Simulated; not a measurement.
# Reflectivity of HfO₂

HfO₂, orthorhombic, space group Pca2₁ (No. 29), a = 5.219 Å, b = 5.005 Å and c = 5.033 Å. The response was computed with PBE, for independent particles, on a mesh of 4 × 4 × 4 k-points, with Gaussian lines of 0.17 eV full width. The curve follows from the dielectric function for the field along the crystal's 5.00 Å period.

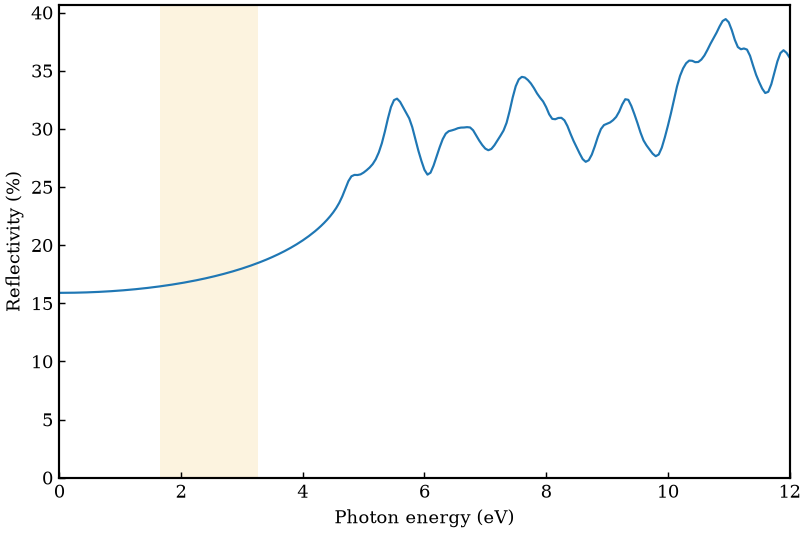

At normal incidence a surface in air reflects 16.7 % of light of 2.0 eV. In the range shown reflectivity peaks at 10.9 eV with 39 %. Visible light is shaded. All of it lies below the calculated gap, so a perfect crystal would be colourless at this level.

Weak waves in the curves can still stem from the k-mesh. Excitons, which would raise the index near the gap, are left out. Local fields are left out too. PBE as a rule gives too small a gap, and with it too large a refractive index. Spin–orbit coupling, sizeable for Hf, isn't included.

The run (SCF and optical response, PBE, HfO2, 12 atoms, k-mesh 5×5×5, cutoff 420 eV, dense mesh 4×4×4) took 94 s on 4 threads of Intel Xeon Platinum 8375C at 2.90GHz (Ice Lake), shared host.
